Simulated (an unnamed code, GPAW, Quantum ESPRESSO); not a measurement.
# Bilayer H-WS2: surface electronic structure, part 8 of 9

Aim: the bands that angle-resolved photoemission would see on bilayer H-WS2, and the vacuum level.

From the literature, measured:
- Spin–orbit splitting, valence band splitting at K, bilayer, twist angle 11 deg: 400 meV (nano-ARPES; CVD bilayer flake 1b transferred onto epitaxial graphene; 70 K; Bilayer on graphene; splitting at K may include interlayer coupling as well as spin-orbit and twist effects). “Strain and Spin-Orbit Coupling Engineering in Twisted WS2/Graphene Heterobilayer”, 2021, pmc:8625993.
- Band energy, bright A exciton (X0) minus spin-forbidden dark exciton (D1) energy splitting; dark state lies lower: 37 meV (photoluminescence with high and low numerical aperture objectives; exfoliated bilayer encapsulated in hBN; 4 K; Bright-dark exciton splitting from PL lines, includes exciton binding and exchange differences, not a bare band splitting; hBN-encapsulated bilayer). “Quantum interference between dark-excitons and zone-edged acoustic phonons in few-layer WS2”, 2023, pmc:9816112.
- Band energy, direct minus indirect gap in bilayer: 300 meV (photoluminescence; exfoliated bilayer from CVT-grown crystal; Difference of direct and indirect PL emission peaks; exciton binding and phonon energies not removed). “Evolution of Electronic Structure in Atomically Thin Sheets of WS2 and WSe2”, 2012, arxiv:1212.5415.

unnamed code, Quantum ESPRESSO 7.5 and GPAW 26.7.0; DFT, PBEsol, plane-wave PAW, default files, scalar-relativistic (the session's first sound run).

So far, gap on the k-mesh (eV): step 2 (relaxing the atoms, PBEsol) 1.19; step 3 (bands by layer, PBEsol) 1.19; step 4 (with spin–orbit coupling, PBEsol spin-orbit) 1.06; step 6 (the same cell in Quantum ESPRESSO) 1.19; step 10 (the same cell in GPAW, PBEsol, GPAW) 1.19.

## 11. GPAW with atomic orbitals

This step: DFT, PBEsol, PAW datasets of GPAW, numerical atomic orbitals (LCAO), scalar-relativistic (GPAW 26.7.0).

An atomic-orbital basis pays off in large cells; this run shows what it costs in accuracy.

Contents of run.py:

```python
import json
import numpy as np
from ase import Atoms
from ase.parallel import paropen
from gpaw import GPAW, PW, FermiDirac, Mixer, MixerDif, setup_paths

setup_paths.insert(0, '.')
atoms = Atoms(['S', 'W', 'S', 'S', 'W', 'S'],
              cell=[[3.12186, 0.0, -0.0], [-1.56093, 2.70361, 0.0], [-0.0, 0.0, 24.29369]],
              scaled_positions=[[0.666667, 0.333333, 0.685085], [0.333333, 0.666667, 0.62035], [0.666667, 0.333333, 0.555795], [-0.0, 0.0, 0.443728], [0.666667, 0.333333, 0.379095], [-0.0, 0.0, 0.314399]],
              pbc=(True, True, True))
params = dict(mode='lcao',
              xc='PBEsol',
              kpts={'size': (12, 12, 1), 'gamma': True},
              occupations=FermiDirac(0.02),
              nbands=-8,
              maxiter=200,
              txt='gs.txt',
              basis='dzp',
              h=0.2,
              mixer=Mixer(0.05, 8, 80))
atoms.calc = calc = GPAW(**params)
atoms.get_potential_energy()
ef = calc.get_fermi_level()
nk, ns = len(calc.get_ibz_k_points()), calc.get_number_of_spins()
out = dict(free=atoms.get_potential_energy(force_consistent=True), ef=ef, nel=calc.get_number_of_electrons(), cell=atoms.cell[:], frac=atoms.get_scaled_positions(wrap=False),
           eig=[[calc.get_eigenvalues(k, s) for k in range(nk)] for s in range(ns)], forces=atoms.get_forces(apply_constraint=False))
out['v'] = calc.get_electrostatic_potential().mean(axis=(0, 1))
out['site_potential'] = calc.get_atomic_electrostatic_potentials()
dos = calc.dos(shift_fermi_level=False)
e = ef + np.arange(-30, 12, 0.05)
out['e'], out['dos'] = e - ef, dos.raw_dos(e, width=0.12)
kpts = [[0.333333, 0.333333, 0.0], [0.316667, 0.316667, 0.0], [0.3, 0.3, 0.0], [0.283333, 0.283333, 0.0], ..., [0.35, 0.3, 0.0]]  # list cut here
bands = calc.fixed_density(kpts=kpts, symmetry='off', txt='bands.txt')
out['band_e'] = [[bands.get_eigenvalues(k, s) for k in range(len(kpts))] for s in range(ns)]
bands.write('bands.gpw', mode='all')
with paropen('out.json', 'w') as f:
    json.dump(out, f, default=lambda a: a.tolist())
```

Started as:

```console
gpaw-setup -f PBEsol S > setup.log
gpaw-setup -f PBEsol W > setup.log
OMP_NUM_THREADS=1 mpirun -n 8 gpaw python run.py > run.log
```

Numbers of over 12 decimals in the logs are rounded to 6 here.

What it wrote:

```text
__  _  _
 | _ |_)|_||  |
 |__||  | ||/\| - 26.7.0

units:  Angstrom and eV
cores:  8
OpenMP: True

Versions:

Paths:

Git-hashes:

OMP_NUM_THREADS: 1

Environment variables:
  GPAW_CPUPY:          False
  GPAW_DEBUG:          False
  GPAW_MPI_BACKEND:    cgpaw
  GPAW_MPI_OPTIONS:    None
  GPAW_NO_C_EXTENSION: False
  GPAW_NO_GPU_MPI:     False
  GPAW_TRACE:          False
  GPAW_USE_GPUS:       False

Input parameters:
  mode=LCAO(),
  basis={'default': 'dzp'},
  h=0.2,
  kpts=MonkhorstPack(size=(12, 12, 1), gamma=True),
  maxiter=200,
  mixer=Pulay(name='pulay', nmaxold=8, beta=0.05, weight=80, sigma=0.015, g_ss=None),
  nbands=-8,
  occupations=Occupations(name='fermi-dirac', width=0.02, fixmagmom=False),
  xc=XC(name='PBEsol')

            S

         W

            S

       S

            W

       S

Atoms  # Å, Bohr magnetons
|   | symbol |         x |        y |         z |    initial magnetic moments |
|---|--------|-----------|----------|-----------|-----------------------------|
| 0 |      S |  1.560932 | 0.901202 | 16.643243 | ( 0.0000,  0.0000,  0.0000) |
| 1 |      W | -0.000002 | 1.802408 | 15.070591 | ( 0.0000,  0.0000,  0.0000) |
| 2 |      S |  1.560932 | 0.901202 | 13.502311 | ( 0.0000,  0.0000,  0.0000) |
| 3 |      S |  0.000000 | 0.000000 | 10.779790 | ( 0.0000,  0.0000,  0.0000) |
| 4 |      W |  1.560932 | 0.901202 |  9.209616 | ( 0.0000,  0.0000,  0.0000) |
| 5 |      S |  0.000000 | 0.000000 |  7.637912 | ( 0.0000,  0.0000,  0.0000) |

Unit cell  # Å
| periodic |         x |        y |         z |   lengths |     angles |
|----------|-----------|----------|-----------|-----------|------------|
|      yes |  3.121860 | 0.000000 | -0.000000 |  3.121860 |  90.000000 |
|      yes | -1.560930 | 2.703610 |  0.000000 |  3.121860 |  90.000000 |
|      yes | -0.000000 | 0.000000 | 24.293690 | 24.293690 | 120.000001 |

Number of symmetries: 1
Symmetry operations  # r_c * U_cc + t_c -> r_c
|   | kind |            matrix            |
|---|------|------------------------------|
| 0 |  E   |  1, 0, 0,  0, 1, 0,  0, 0, 1 |

BZ-sampling:
  Number of BZ points: 144
  Number of IBZ points: 74

  Monkhorst-Pack size: [12, 12, 1]
  Monkhorst-Pack shift: [0.041667, 0.041667, 0.0]

K-points  # in reciprocal-cell coordinates
|     |                                coordinates |     weight |
|-----|--------------------------------------------|------------|
|   0 | ( -0.00000000,  -0.00000000,   0.00000000) | 0.00694444 |
|   1 | ( -0.00000000,   0.08333333,   0.00000000) | 0.01388889 |
|   2 | ( -0.00000000,   0.16666667,   0.00000000) | 0.01388889 |
|   3 | ( -0.00000000,   0.25000000,   0.00000000) | 0.01388889 |
|   4 | ( -0.00000000,   0.33333333,   0.00000000) | 0.01388889 |
|   5 | ( -0.00000000,   0.41666667,   0.00000000) | 0.01388889 |
|   6 | ( -0.00000000,   0.50000000,   0.00000000) | 0.00694444 |
|   7 | (  0.08333333,  -0.41666667,   0.00000000) | 0.01388889 |
|   8 | (  0.08333333,  -0.33333333,   0.00000000) | 0.01388889 |
|   9 | (  0.08333333,  -0.25000000,   0.00000000) | 0.01388889 |
| ... |                                            |            |
|  73 | (  0.50000000,   0.50000000,   0.00000000) | 0.00694444 |

basis functions: 110
Spin-components: 1 (collinear spins)
Bands:           34
Projectors:      32
Spin-degeneracy: 2
Datatype:        <class 'complex'>

  Storage: CPU
  Wave functions: 4_428_160 bytes (553_520 per core)

Parallelization:
  kpt:    8
  domain: 1
  band:   1

Density:
  Valence electrons: 52.0
  Components: 1
  Grid points: [ 12  12 120]
  Charge: 0.0  # |e|

Potential:
  Grid points: [ 12  12 120]

species:
  S:
    name:    Sulfur
    Z:       16.0
    valence: 6
    core:    10
    charge:  0.0  # [|e|]
    compensation charges:
      type: gauss
      rc: 0.24  # [Å]
      lmax: 2
    cutoffs:
      filter: 1.77  # [Å]
      core: 1.66  # [Å]
    projectors
    | kind |    occ | energy [eV] | rcut [Å] |
    |------|--------|-------------|----------|
    |   3s |  2.000 |     -17.192 |    0.974 |
    |   3p |  4.000 |      -6.978 |    0.979 |
    |    s |        |      10.020 |    0.974 |
    |    p |        |      20.234 |    0.979 |
    |    d |        |       0.000 |    0.900 |

    LCAO basis set for S:
      Name: dzp
      File: S.dzp.basis.gz
      Number of radial functions: 5
      Number of spherical harmonics: 13
        l=0, rc=5.5156 Bohr: 3s-sz confined orbital
        l=1, rc=6.9375 Bohr: 3p-sz confined orbital
        l=0, rc=3.0469 Bohr: 3s-dz split-valence wave
        l=1, rc=3.9375 Bohr: 3p-dz split-valence wave
        l=2, rc=6.9375 Bohr: d-type Gaussian polarization
      Number of RI-basis functions 0

  W:
    name:    Tungsten
    Z:       74.0
    valence: 14
    core:    60
    charge:  0.0  # [|e|]
    compensation charges:
      type: gauss
      rc: 0.40  # [Å]
      lmax: 2
    cutoffs:
      filter: 2.36  # [Å]
      core: 3.02  # [Å]
    projectors
    | kind |    occ | energy [eV] | rcut [Å] |
    |------|--------|-------------|----------|
    |   5s |  2.000 |     -78.864 |    1.344 |
    |   6s |  2.000 |      -5.730 |    1.344 |
    |   5p |  6.000 |     -43.252 |    1.355 |
    |   6p |  0.000 |      -1.338 |    1.355 |
    |   5d |  4.000 |      -4.526 |    1.228 |
    |    d |        |      22.686 |    1.228 |

    LCAO basis set for W:
      Name: dzp
      File: W.dzp.basis.gz
      Number of radial functions: 11
      Number of spherical harmonics: 29
        l=0, rc=3.3438 Bohr: 5s-sz confined orbital
        l=0, rc=8.9844 Bohr: 6s-sz confined orbital
        l=1, rc=4.0156 Bohr: 5p-sz confined orbital
        l=1, rc=12.9219 Bohr: 6p-sz confined orbital
        l=2, rc=7.1562 Bohr: 5d-sz confined orbital
        l=0, rc=2.1562 Bohr: 5s-dz split-valence wave
        l=0, rc=5.3906 Bohr: 6s-dz split-valence wave
        l=1, rc=2.5625 Bohr: 5p-dz split-valence wave
        l=1, rc=7.9844 Bohr: 6p-dz split-valence wave
        l=2, rc=4.1719 Bohr: 5d-dz split-valence wave
        l=1, rc=8.9844 Bohr: p-type Gaussian polarization
      Number of RI-basis functions 0

Reference energy: -920646.339667  # eV

eigensolver:
  <gpaw.new.lcao.eigensolver.LCAOEigensolver object at 0x520f4aeb55b0>
density mixing:
  Pulay-Mixer
  Linear mixing parameters: 0.05
  Old densities: 8
  Fourier metric: weight=80, sigma=0.015

occupation numbers:
  Fermi-Dirac:
    width: 0.0200  # eV

FastPoissonSolver using
    Stencil: 8*3+1=25 point O(h^6) finite-difference Laplacian
    FFT axes: [np.int64(0), np.int64(1), np.int64(2)]
    FST axes: []

xc functional:
[...]
|      yes | -0.000000 | 0.000000 | 24.293690 | 24.293690 | 120.000001 |

Number of symmetries: 1
Symmetry operations  # r_c * U_cc + t_c -> r_c
|   | kind |            matrix            |
|---|------|------------------------------|
| 0 |  E   |  1, 0, 0,  0, 1, 0,  0, 0, 1 |

BZ-sampling:
  Number of BZ points: 144
  Number of IBZ points: 74

  Monkhorst-Pack size: [12, 12, 1]
  Monkhorst-Pack shift: [0.041667, 0.041667, 0.0]

K-points  # in reciprocal-cell coordinates
|     |                                coordinates |     weight |
|-----|--------------------------------------------|------------|
|   0 | ( -0.00000000,  -0.00000000,   0.00000000) | 0.00694444 |
|   1 | ( -0.00000000,   0.08333333,   0.00000000) | 0.01388889 |
|   2 | ( -0.00000000,   0.16666667,   0.00000000) | 0.01388889 |
|   3 | ( -0.00000000,   0.25000000,   0.00000000) | 0.01388889 |
|   4 | ( -0.00000000,   0.33333333,   0.00000000) | 0.01388889 |
|   5 | ( -0.00000000,   0.41666667,   0.00000000) | 0.01388889 |
|   6 | ( -0.00000000,   0.50000000,   0.00000000) | 0.00694444 |
|   7 | (  0.08333333,  -0.41666667,   0.00000000) | 0.01388889 |
|   8 | (  0.08333333,  -0.33333333,   0.00000000) | 0.01388889 |
|   9 | (  0.08333333,  -0.25000000,   0.00000000) | 0.01388889 |
| ... |                                            |            |
|  73 | (  0.50000000,   0.50000000,   0.00000000) | 0.00694444 |

basis functions: 110
Spin-components: 1 (collinear spins)
Bands:           34
Projectors:      32
Spin-degeneracy: 2
Datatype:        <class 'complex'>

  Storage: CPU
  Wave functions: 4_428_160 bytes (553_520 per core)

Parallelization:
  kpt:    8
  domain: 1
  band:   1

Density:
  Valence electrons: 52.0
  Components: 1
  Grid points: [ 12  12 120]
  Charge: 0.0  # |e|

Potential:
  Grid points: [ 12  12 120]

species:
  S:
    name:    Sulfur
    Z:       16.0
    valence: 6
    core:    10
    charge:  0.0  # [|e|]
    compensation charges:
      type: gauss
      rc: 0.24  # [Å]
      lmax: 2
    cutoffs:
      filter: 1.77  # [Å]
      core: 1.66  # [Å]
    projectors
    | kind |    occ | energy [eV] | rcut [Å] |
    |------|--------|-------------|----------|
    |   3s |  2.000 |     -17.192 |    0.974 |
    |   3p |  4.000 |      -6.978 |    0.979 |
    |    s |        |      10.020 |    0.974 |
    |    p |        |      20.234 |    0.979 |
    |    d |        |       0.000 |    0.900 |

    LCAO basis set for S:
      Name: dzp
      File: S.dzp.basis.gz
      Number of radial functions: 5
      Number of spherical harmonics: 13
        l=0, rc=5.5156 Bohr: 3s-sz confined orbital
        l=1, rc=6.9375 Bohr: 3p-sz confined orbital
        l=0, rc=3.0469 Bohr: 3s-dz split-valence wave
        l=1, rc=3.9375 Bohr: 3p-dz split-valence wave
        l=2, rc=6.9375 Bohr: d-type Gaussian polarization
      Number of RI-basis functions 0

  W:
    name:    Tungsten
    Z:       74.0
    valence: 14
    core:    60
    charge:  0.0  # [|e|]
    compensation charges:
      type: gauss
      rc: 0.40  # [Å]
      lmax: 2
    cutoffs:
      filter: 2.36  # [Å]
      core: 3.02  # [Å]
    projectors
    | kind |    occ | energy [eV] | rcut [Å] |
    |------|--------|-------------|----------|
    |   5s |  2.000 |     -78.864 |    1.344 |
    |   6s |  2.000 |      -5.730 |    1.344 |
    |   5p |  6.000 |     -43.252 |    1.355 |
    |   6p |  0.000 |      -1.338 |    1.355 |
    |   5d |  4.000 |      -4.526 |    1.228 |
    |    d |        |      22.686 |    1.228 |

    LCAO basis set for W:
      Name: dzp
      File: W.dzp.basis.gz
      Number of radial functions: 11
      Number of spherical harmonics: 29
        l=0, rc=3.3438 Bohr: 5s-sz confined orbital
        l=0, rc=8.9844 Bohr: 6s-sz confined orbital
        l=1, rc=4.0156 Bohr: 5p-sz confined orbital
        l=1, rc=12.9219 Bohr: 6p-sz confined orbital
        l=2, rc=7.1562 Bohr: 5d-sz confined orbital
        l=0, rc=2.1562 Bohr: 5s-dz split-valence wave
        l=0, rc=5.3906 Bohr: 6s-dz split-valence wave
        l=1, rc=2.5625 Bohr: 5p-dz split-valence wave
        l=1, rc=7.9844 Bohr: 6p-dz split-valence wave
        l=2, rc=4.1719 Bohr: 5d-dz split-valence wave
        l=1, rc=8.9844 Bohr: p-type Gaussian polarization
      Number of RI-basis functions 0

Reference energy: -920646.339667  # eV

eigensolver:
  <gpaw.new.lcao.eigensolver.LCAOEigensolver object at 0x520f4ab8d880>
density mixing:
  Pulay-Mixer
  Linear mixing parameters: 0.05
  Old densities: 8
  Fourier metric: weight=80, sigma=0.015

occupation numbers:
  Fermi-Dirac:
    width: 0.0200  # eV

FastPoissonSolver using
    Stencil: 8*3+1=25 point O(h^6) finite-difference Laplacian
    FFT axes: [np.int64(0), np.int64(1), np.int64(2)]
    FST axes: []

xc functional:
  name: PBEsol with 2 nearest neighbor stencil
interpolation: tri-quintic # 5. degree polynomial

convergence criteria:
- Maximum [total energy] change in last 3 cyles: 0.0005 eV / valence electron
- Maximum integral of absolute [dens]ity change: 0.0001 electrons / valence electron
- Maximum integral of absolute [eigenst]ate change: 4e-08 eV^2 / valence electron
maximum number of iterations: 200

SCF iterations
|iter     |      energy | eigst |  dens |
|---------|-------------|-------|-------|
|iter:   1|  -45.604107 |      c|       |
|iter:   2|  -45.552155 |      c| -1.29 |
|iter:   3|  -45.307570 |      c| -1.32 |
|iter:   4|  -45.301044 |      c| -1.73 |
|iter:   5|  -45.299003c|      c| -1.86 |
|iter:   6|  -45.298187c|      c| -2.15 |
|iter:   7|  -45.296041c|      c| -2.39 |
|iter:   8|  -45.296898c|      c| -2.76 |
|iter:   9|  -45.295972c|      c| -2.79 |
|iter:  10|  -45.295592c|      c| -3.01 |
|iter:  11|  -45.295591c|      c| -3.76 |
|iter:  12|  -45.295591c|      c| -4.05c|

Converged in 12 steps
Energy contributions relative to reference atoms: (reference = -920646.339667)

Energy contributions:
  Kinetic:          63.523541
  Coulomb:         -62.932502
  Zero:              0.753473
  External:          0.000000
  Xc:              -46.640104
  Entropy:          -0.000000
  Spinorbit:         0.000000
  ----------------------------
  Free energy:     -45.295591
  Extrapolated:    -45.295591

dipole moment: (-6.269826, -19.513544, -0.010116)  # |e|*Ang

Fermi level: 2.812
Eigenvalues  # (at kpt = [-0.000, -0.000, 0.000])
| band index |      eig [eV] | occ [0-2] |
|------------|---------------|-----------|
|          0 |       -72.279 |     2.000 |
|        ... |               |           |
|         18 |        -1.409 |     2.000 |
|         19 |        -0.161 |     2.000 |
|         20 |        -0.160 |     2.000 |
|         21 |        -0.094 |     2.000 |
|         22 |        -0.047 |     2.000 |
|         23 |        -0.046 |     2.000 |
|         24 |         1.045 |     2.000 |
|         25 |         2.051 |     2.000 |
|         26 |         4.508 |     0.000 |
|         27 |         4.511 |     0.000 |
|         28 |         4.605 |     0.000 |
|         29 |         4.608 |     0.000 |
|         30 |         4.740 |     0.000 |
|         31 |         4.743 |     0.000 |
|         32 |         4.794 |     0.000 |
|         33 |         4.797 |     0.000 |

Gap: 1.211 eV
Transition (v -> c):
  (s=0, k=0, n=25, [-0.00, -0.00, 0.00]) -> (s=0, k=26, n=26, [0.17, 0.17, 0.00])
Direct/indirect transitions are different
Direct gap: 1.959 eV
Transition at: (s=0, k=52, n=25, [0.33, 0.33, 0.00])

Forces  # eV/Ang
|        x |        y |        z |
|----------|----------|----------|
| -0.00090 |  0.00052 |  0.48614 |  # S    0
|  0.00193 | -0.00111 |  0.09061 |  # W    1
| -0.00092 |  0.00053 | -0.38161 |  # S    2
| -0.00086 |  0.00050 |  0.40909 |  # S    3
|  0.00182 | -0.00105 | -0.10940 |  # W    4
| -0.00084 |  0.00049 | -0.45003 |  # S    5

```

Hardware: 8 MPI ranks of Arm Neoverse N1, shared host.

This step gave:

* free energy: -45.30 eV
* Fermi energy: 2.812 eV
* gap on the k-mesh: 1.211 eV

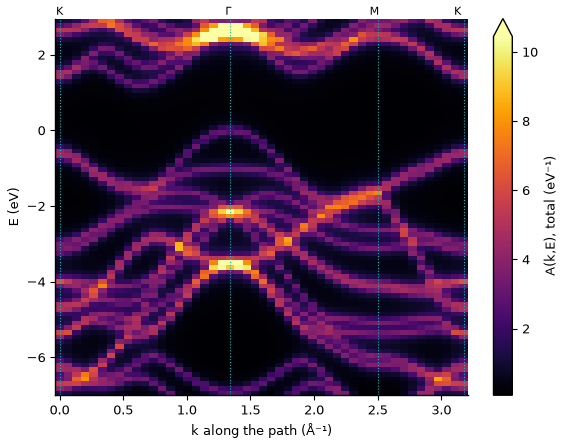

A(k,E), total over k along the path and E. Zero: valence-band maximum.

Peaks of A(k,E) at the labelled points: for each region the eleven nearest the zero at most, each over 6 % of that point's highest, and the highest may be left out; weight and spread sum the levels within three half widths or 0.3 eV, so near peaks share levels. Peaks of the spectral function, the first 40 of 68 rows:

```tsv
point	weight on	E (eV)	A (1/eV)	weight near the peak	rms spread of levels (eV)
K	total	-5.38	6.665	2	0.001
K	total	-4.66	5.067	2	0.059
K	total	-4	6.408	2	0.02
K	total	-3.18	3.864	2	0.115
K	total	-2.96	3.811	2	0.115
K	total	-0.64	4.446	2	0.069
K	total	-0.56	4.458	2	0.069
K	total	1.48	4.854	2	0.058
K	total	2.62	5.239	2	0.049
K	top	-6.68	1.926	0.582	0.011
K	top	-6.16	1.782	0.533	0.021
K	top	-5.38	2.084	0.626	0
K	top	-4.72	1.58	0.497	0.039
K	top	-4	2.636	0.836	0.019
K	top	-2.96	1.753	0.554	0.043
K	top	-0.54	2.641	0.825	0.006
K	top	1.54	2.775	0.863	0.001
K	top	2.68	1.802	0.554	0.015
K	middle	-5.38	2.374	0.709	0.001
K	middle	-4.7	1.791	0.693	0.059
K	middle	-4	2.585	0.809	0.019
K	middle	-3.18	1.429	0.786	0.114
K	middle	-2.96	1.58	0.786	0.114
K	middle	-0.66	0.767	0.341	0.069
K	middle	-0.56	0.766	0.341	0.069
K	middle	1.5	0.671	0.269	0.058
K	middle	2.62	1.813	0.698	0.049
Γ	total	-6.9	3.184	1	0
Γ	total	-3.54	13	5	0.051
Γ	total	-2.14	12.9	5	0.051
Γ	total	-1	3.365	1	0
Γ	total	0	3.299	1	0
Γ	total	2.56	13.3	8	0.112
Γ	total	2.7	14.64	8	0.112
Γ	top	-6.9	1.377	0.433	0
Γ	top	-3.46	5.456	1.819	0.03
Γ	top	-2.1	5.211	1.706	0.024
Γ	top	-1	1.241	0.371	0
Γ	top	0	0.772	0.23	0
Γ	top	2.7	6.922	2.5	0.076
```

The planar mean, electrostatic potential oscillates, so the rows of the table below give means over windows of 1.92 Å about each position, cut where the curve ends. Its maxima inside the range that stand out by 2 % of the span (Å: eV): 8.3: -7.26, 10.1: -7.31, 12.1: 3.81, 14.2: -7.22, 16.0: -7.15. Its minima: 7.7: -20.1, 9.2: -25.2, 10.7: -20.2, 13.5: -20.0, 15.1: -25.0, 16.6: -20.1.

From the valence-band maximum. The planar mean, electrostatic potential by z; means over each step:

```tsv
z (Å)	planar mean, electrostatic potential (eV)
0.96	5.15
2.88	5.13
4.80	5.10
6.72	-2.06
8.64	-16.0
10.56	-11.4
12.48	-1.48
14.40	-16.0
16.32	-12.1
18.24	4.06
20.16	5.19
22.08	5.17
24.00	5.16
```

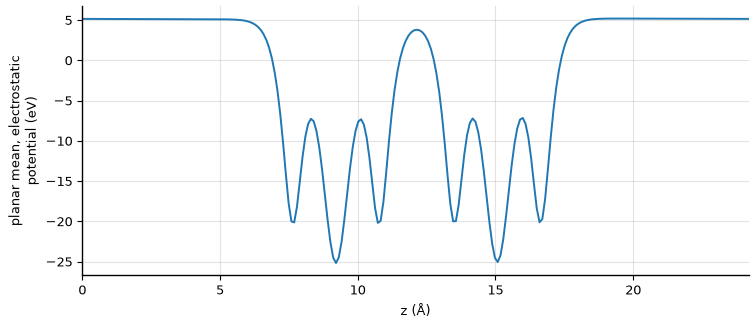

Planar mean, electrostatic potential against z.

The DOS has structure finer than the step of the table below, so its rows give means over 1 eV, whole bins alone (the curve runs from -17.0 to 2.36 eV). Peaks (eV: height): -13.1: 8.21, -5.2: 6.43, -4.9: 6.83, -4.0: 7.92, -2.7: 7.49, -1.6: 5.65, 1.9: 5.48.

The DOS by E, zero at the valence-band maximum; means over each step:

```tsv
E (eV)	DOS (states/eV/cell)
-16	0.176
-15	0.937
-14	2.70
-13	4.19
-12	0
-11	0
-10	0
-9	0
-8	0.123
-7	3.18
-6	3.17
-5	4.63
-4	4.67
-3	5.21
-2	4.33
-1	2.56
0	0.123
1	0.533
```

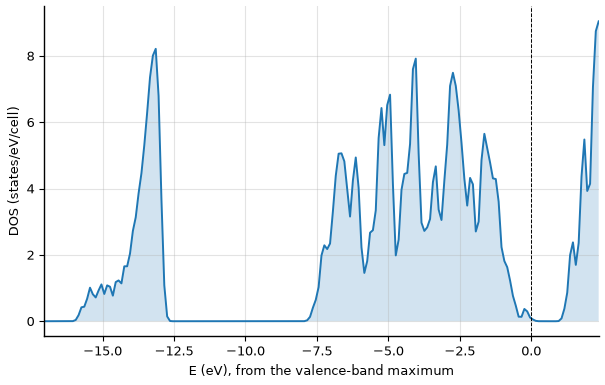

DOS against E.

Levels are drawn here with a half width of 0.1 eV, so heights of A(k,E) don't compare between steps with other widths.

[end of part 8 of 9]

[Logs are printed without paths, hosts, clocks, repeated set-up lines and the standing remarks that a program may print on its own settings, such as how far it seeks lower states.]

[Hosts, paths, dates, database ids (printed as entryN), source tags and the programs' standing remarks are cut or masked in the printed files.]

[Maps of the electrostatic potential energy from the unnamed code leave out the sawtooth potential of an applied field or a dipole correction, so their vacuum need not be flat; work functions include it.]
